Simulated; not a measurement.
## Run report: YbMn₂Sb₂, field-gradient calculation (part 1 of 2)

The run: field-gradient calculation of YbMn₂Sb₂ (P-3m1, 5 atoms in the cell). Method and program: DFT, PBE, plane-wave PAW, default files, scalar-relativistic, spin-polarised.

The structure derives from an entry of the Crystallography Open Database. It belongs to a series of runs on one base structure; here: denser k-mesh and wider smearing, since the run found no gap. Figures and captions count atoms from 1; the log counts them from 0 in places.

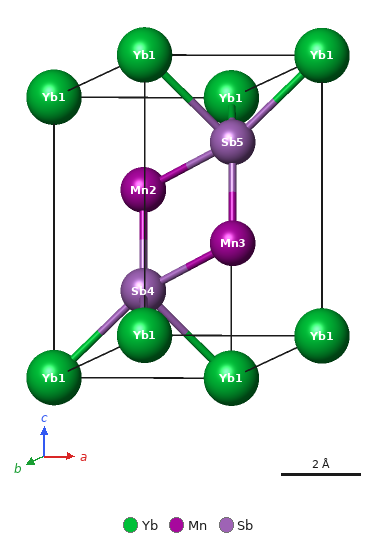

*The input geometry (ball-and-stick view of the cell of the calculation, seen at an oblique angle; atoms are numbered from 1 in the order of the input).*

Near neighbours in the crystal (not all of them lie inside the picture): Yb has 6 Sb at 3.25 Å; Mn has 4 Sb at 2.68 to 2.76 Å; Sb has 4 Mn at 2.68 to 2.76 Å and 3 Yb at 3.25 Å.

Summary

| quantity | value |
| --- | --- |
| outcome | converged |
| space group (tolerance 0.01 Å) | P-3m1 (164) |
| electrons treated | 84 |
| free energy | −34562.3926 eV |
| Fermi energy | 10.470 eV |
| net moment of the cell | 8.49 μB |
| integrated absolute moment | 8.77 μB |
| pressure | −1.30 GPa |
| field gradient V_zz (10²¹ V/m²) | Yb −1.40, Mn −1.35, Mn −1.35, Sb −2.40, Sb −2.40 |
| largest force (length of the vector) | 0.521 eV/Å |
| hardware | 1 thread of Arm Neoverse V2, 24 GiB of memory available, shared host |
| wall time | 1.9 min |
| peak memory | 0.89 GiB |

Notes

The electronic state found may not be the lowest one. The program warns: the field gradients leave out spin–orbit coupling; another magnetic order may lie lower.

Input
```yaml
crystal:
  lattice:
    - [4.5220013528, 0.0, 0.0]
    - [-2.2610006764, 3.9161680474, 0.0]
    - [0.0, 0.0, 7.439]
  atoms:
    - { symbol: Yb, position: [0.0, 0.0, 0.0] }
    - { symbol: Mn, position: [0.3333333333, 0.6666666667, 0.62], spin: 5.0 }
    - { symbol: Mn, position: [0.6666666667, 0.3333333333, 0.38], spin: 5.0 }
    - { symbol: Sb, position: [0.3333333333, 0.6666666667, 0.26] }
    - { symbol: Sb, position: [0.6666666667, 0.3333333333, 0.74] }
magnetization:
  spin_polarized: true
kpoints:
  mp_grid: { grid: [9, 9, 5] }
scf:
  occupations: { method: fermi_dirac, width: 0.05 }
hamiltonian:
  xc: pbe
  pseudopotentials: { kind: paw }
output:
  forces: true
  stress: true
  populations: true
  efg:
    quadrupole_moments_barn: { Yb: 2.8, Mn: 0.33, Sb: -0.543 }
    contact_densities: true
```

Launch command:
```bash
dft run input.yaml --threads 1 --pin off --max-ram 3072MiB --backend cpu --events-out ev --progress --plain --runs-dir out
```

The program's output
```
Yb: projections on atomic orbitals take those of the free atom [Kr 4d10] 4f14 5s2 5p6 5d0 6s2, of charge +0.00 (hamiltonian.pseudopotentials.projection_atoms); the dataset's partial waves leave at most 1.5e-4 of an orbital's norm unspanned inside its sphere
Sb, Yb: output.efg is read without spin–orbit coupling, which moves field gradients at and beside such atoms by some per cent and up to a factor of two; PAW files take it under magnetization.noncollinear and magnetization.spin_orbit
Engine: dft, aarch64-unknown-linux-gnu
Pseudopotentials: kind: paw
Pseudopotential: Yb, paw, valence charge 24, recommended cutoff 420 eV (normal), Yb.paw
Pseudopotential: Mn, paw, valence charge 15, recommended cutoff 420 eV (normal), Mn.paw
Pseudopotential: Sb, paw, valence charge 15, recommended cutoff 420 eV (normal), Sb.paw
Functional definition: PBE
  parameter kappa = 0.804
  parameter beta = 0.06672455060314922
  exchange = pbe_x(kappa = kappa, mu = beta*pi^2/3)
  correlation = pbe_c(beta = beta)
Crystal: 5 atoms, lattice volume = 131.737 Å³
Basis set: ecut = 420 eV, 2563 PW (Γ), exchange–correlation on 64×64×100 points (8 copies of the dense FFT grid, shifted against one another)
Bands: 57, of which v1, the nominal top of the filled ones, is band 42 counted from 1 (41 counted from 0)
Symmetry: 12 space group operations
Space group: P-3m1 (ITA 164), of the structure as read, at distance tolerance 5.1e-5 Å
Magnetic group: BNS 164.85 (UNI 1315), of the structure as read, at distance tolerance 5.1e-5 Å
k-points: 50 of 405
Non-local potential: Yb, projectors of the file, l = 0: 3, l = 1: 2, l = 2: 2, l = 3: 3
Non-local potential: Mn, projectors of the file, l = 0: 3, l = 1: 2, l = 2: 3, l = 3: 1
Non-local potential: Sb, projectors of the file, l = 0: 2, l = 1: 2, l = 2: 2, l = 3: 2
PAW form: soft (Blöchl's): semilocal exchange-correlation on the pseudo side does not see the compensation charge
PAW one-centre angular grid: Yb, 590 points (default); XC on 64 Gauss nodes
PAW one-centre angular grid: Mn, 590 points (default); XC on 64 Gauss nodes
PAW one-centre angular grid: Sb, 590 points (default); XC on 64 Gauss nodes
Initial density: superposition of atomic densities (chi_scale 0.1, normalization cell)
Starting moments: Σ|m| = 10 μB on 2 of 5 sites
Initial wavefunctions: pseudopotential atomic-orbital guess
Functional: x = pbe(κ = 0.804, μ = 0.2195149727645171), c = pbe(β = 0.06672455060314922)
iter 1 solved again at ethr=1.53e-3 eV; its pass at ethr=3.10e-3 eV (dr2=1.28e0 eV) is discarded
SCF iter   1: F=—  HF=-34561.710038 eV  |F-HF|=—  |Δ(HF+E_count)|=         —  Δρ=3.33e-2 (↑2.11e-2 ↓3.33e-2)  dr2=1.28e0  dr2_m=7.35e-1  M=8.727 μB ∫|m|=9.070 μB  β_m=0.30  ethr=1.53e-3  ⟨swp⟩=1.4  Hψ=30384  notcnv=0
Mixer restart at iter 1: flushing history
preconditioner: auto → Kerker (q_TF=auto, 2.531 Å⁻¹)  [metal: Δε(μ)=0.004 eV  Ē_g=5.887 eV  σ=0.050 eV  W_gap=0.02  n_scr=34 (ndim 8)  ℏωp=20.5 eV  f_vac=0.009  D(μ)=7.92/eV (n_scr^D=84)]
spin=Collinear: Kerker preconditioning applied to the charge; magnetization (m = ρ↑ − ρ↓) channel mixes plain (no charge-response kernel on spin).
SCF iter   2: F=—  HF=-34561.989039 eV  |F-HF|=—  |Δ(HF+E_count)|=   2.79e-1  Δρ=2.63e-2 (↑1.70e-2 ↓2.63e-2)  dr2=8.44e-1  dr2_m=4.90e-1  M=8.634 μB ∫|m|=8.973 μB  β_m=0.65  ethr=1.53e-3  ⟨swp⟩=2.5  Hψ=9054  notcnv=0
SCF iter   3: F=—  HF=-34562.736530 eV  |F-HF|=—  |Δ(HF+E_count)|=   7.47e-1  Δρ=1.18e-2 (↑1.07e-2 ↓1.18e-2)  dr2=8.29e-1  dr2_m=2.83e-2  M=8.206 μB ∫|m|=8.660 μB  β_m=0.50  ethr=1.00e-3  ⟨swp⟩=4.2  Hψ=13365  notcnv=0  defer=493
SCF iter   4: F=—  HF=-34562.347884 eV  |F-HF|=—  |Δ(HF+E_count)|=   3.89e-1  Δρ=4.92e-3 (↑4.92e-3 ↓3.40e-3)  dr2=1.64e-1  dr2_m=3.65e-3  M=8.166 μB ∫|m|=8.584 μB  β_m=0.66  ethr=9.87e-4  ⟨swp⟩=3.2  Hψ=12623  notcnv=0  defer=444
SCF iter   5: F=—  HF=-34562.348217 eV  |F-HF|=—  |Δ(HF+E_count)|=   3.33e-4  Δρ=4.20e-3 (↑3.65e-3 ↓4.20e-3)  dr2=3.52e-2  dr2_m=6.59e-3  M=8.302 μB ∫|m|=8.645 μB  β_m=0.67  ethr=1.95e-4  ⟨swp⟩=2.7  Hψ=9905  notcnv=0  defer=442
SCF iter   6: F=—  HF=-34562.375102 eV  |F-HF|=—  |Δ(HF+E_count)|=   2.69e-2  Δρ=3.07e-3 (↑3.07e-3 ↓2.13e-3)  dr2=2.07e-2  dr2_m=4.95e-3  M=8.436 μB ∫|m|=8.728 μB  β_m=0.83  ethr=4.19e-5  ⟨swp⟩=2.4  Hψ=10953  notcnv=0  defer=442
SCF iter   7: F=—  HF=-34562.387201 eV  |F-HF|=—  |Δ(HF+E_count)|=   1.21e-2  Δρ=1.64e-3 (↑1.64e-3 ↓9.60e-4)  dr2=6.83e-3  dr2_m=9.52e-4  M=8.493 μB ∫|m|=8.758 μB  β_m=0.92  ethr=2.47e-5  ⟨swp⟩=2.0  Hψ=10781  notcnv=0  defer=442
SCF iter   8: F=—  HF=-34562.392798 eV  |F-HF|=—  |Δ(HF+E_count)|=   5.60e-3  Δρ=8.38e-4 (↑4.57e-4 ↓8.38e-4)  dr2=2.80e-3  dr2_m=1.43e-4  M=8.500 μB ∫|m|=8.756 μB  β_m=0.96  ethr=8.13e-6  ⟨swp⟩=2.0  Hψ=11600  notcnv=0  defer=463
SCF iter   9: F=—  HF=-34562.392667 eV  |F-HF|=—  |Δ(HF+E_count)|=   1.30e-4  Δρ=3.32e-4 (↑3.32e-4 ↓3.25e-4)  dr2=5.95e-4  dr2_m=1.99e-5  M=8.491 μB ∫|m|=8.749 μB  β_m=0.98  ethr=3.33e-6  ⟨swp⟩=2.0  Hψ=9820  notcnv=0  defer=466
SCF iter  10: F=—  HF=-34562.392581 eV  |F-HF|=—  |Δ(HF+E_count)|=   8.57e-5  Δρ=1.61e-4 (↑1.61e-4 ↓1.51e-4)  dr2=1.24e-4  dr2_m=7.54e-6  M=8.491 μB ∫|m|=8.749 μB  β_m=0.99  ethr=7.09e-7  ⟨swp⟩=2.0  Hψ=9780  notcnv=0  defer=466
SCF iter  11: F=—  HF=-34562.392634 eV  |F-HF|=—  |Δ(HF+E_count)|=   5.28e-5  Δρ=5.49e-5 (↑5.49e-5 ↓2.58e-5)  dr2=7.65e-6  dr2_m=8.25e-7  M=8.490 μB ∫|m|=8.749 μB  β_m=0.94  ethr=1.48e-7  ⟨swp⟩=2.0  Hψ=9742  notcnv=0  defer=466
SCF iter  12: F=—  HF=-34562.392626 eV  |F-HF|=—  |Δ(HF+E_count)|=   8.46e-6  Δρ=1.64e-5 (↑1.64e-5 ↓1.60e-5)  dr2=2.59e-6  dr2_m=4.99e-8  M=8.490 μB ∫|m|=8.749 μB  β_m=0.93  ethr=9.10e-9  ⟨swp⟩=2.3  Hψ=10097  notcnv=0  defer=466
SCF iter  13: F=—  HF=-34562.392627 eV  |F-HF|=—  |Δ(HF+E_count)|=   8.66e-7  Δρ=1.19e-5 (↑1.19e-5 ↓8.70e-6)  dr2=7.79e-7  dr2_m=1.19e-8  M=8.490 μB ∫|m|=8.749 μB  β_m=0.96  ethr=3.08e-9  ⟨swp⟩=2.0  Hψ=8960  notcnv=0  defer=466
SCF iter  14: F=—  HF=-34562.392627 eV  |F-HF|=—  |Δ(HF+E_count)|=   1.36e-7  Δρ=4.99e-6 (↑4.99e-6 ↓3.28e-6)  dr2=1.66e-7  dr2_m=7.25e-9  M=8.490 μB ∫|m|=8.749 μB  β_m=0.98  ethr=9.28e-10  ⟨swp⟩=2.1  Hψ=9454  notcnv=0  defer=466
SCF iter  15: F=—  HF=-34562.392627 eV  |F-HF|=—  |Δ(HF+E_count)|=   1.89e-8  Δρ=2.25e-6 (↑1.78e-6 ↓2.25e-6)  dr2=4.14e-8  dr2_m=2.81e-10  M=8.490 μB ∫|m|=8.749 μB  β_m=0.99  ethr=1.98e-10  ⟨swp⟩=2.1  Hψ=8870  notcnv=0  defer=466
SCF iter  16: F=—  HF=-34562.392627 eV  |F-HF|=—  |Δ(HF+E_count)|=   6.28e-9  Δρ=1.14e-6 (↑1.00e-6 ↓1.14e-6)  dr2=9.11e-9  dr2_m=5.29e-11  M=8.490 μB ∫|m|=8.749 μB  β_m=0.87  ethr=4.93e-11  ⟨swp⟩=2.0  Hψ=8146  notcnv=0  defer=466
SCF iter  17: F=—  HF=-34562.392627 eV  |F-HF|=—  |Δ(HF+E_count)|=   1.00e-9  Δρ=1.15e-6 (↑1.15e-6 ↓6.86e-7)  dr2=3.16e-9  dr2_m=1.38e-10  M=8.490 μB ∫|m|=8.749 μB  β_m=0.68  ethr=1.08e-11  ⟨swp⟩=2.6  Hψ=10243  notcnv=0  defer=466
SCF iter  18: F=-34562.392627 eV  HF=-34562.392627 eV  |F-HF|=4.83e-8  |Δ(HF+E_count)|=   1.40e-9  Δρ=3.06e-6 (↑3.06e-6 ↓2.20e-6)  dr2=3.94e-8  dr2_m=8.04e-10  M=8.490 μB ∫|m|=8.749 μB  ethr=3.76e-12  ⟨swp⟩=9.8  Hψ=26526  notcnv=0
SCF 1 converged in 18 iterations: F = -34562.392627 eV  dr2 = 3.94e-8
  greatest PAW one-centre occupation: 1.003 electrons in one spin orbital (limit 2), on the Mn atom at site 2 (counted from 0), in its partial waves of l = 1
```

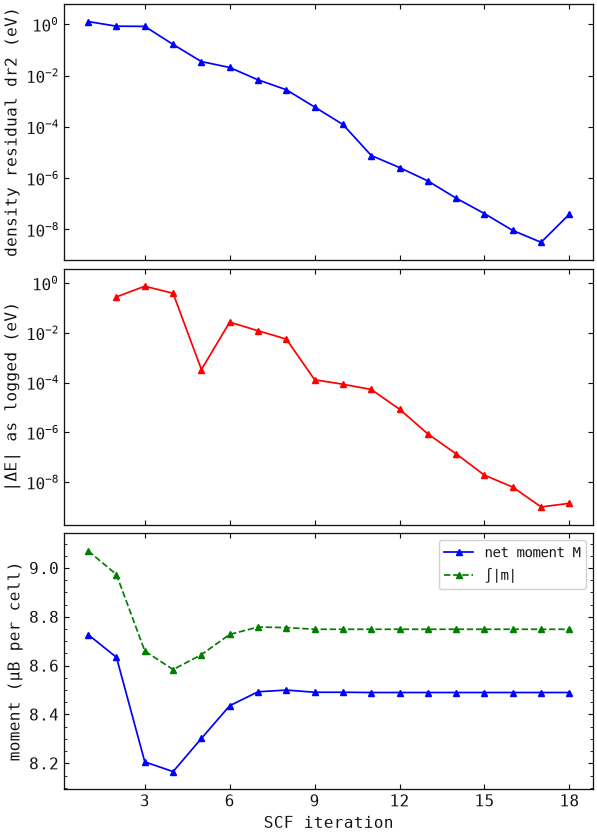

*Convergence of the self-consistent field: density residual dr2, size of the energy change and magnetic moment against the SCF iteration.*

The residual comes down, with one marked jump up, by a factor of about 10, at step 18. The net moment goes from 8.7 to 8.5 μB per cell.
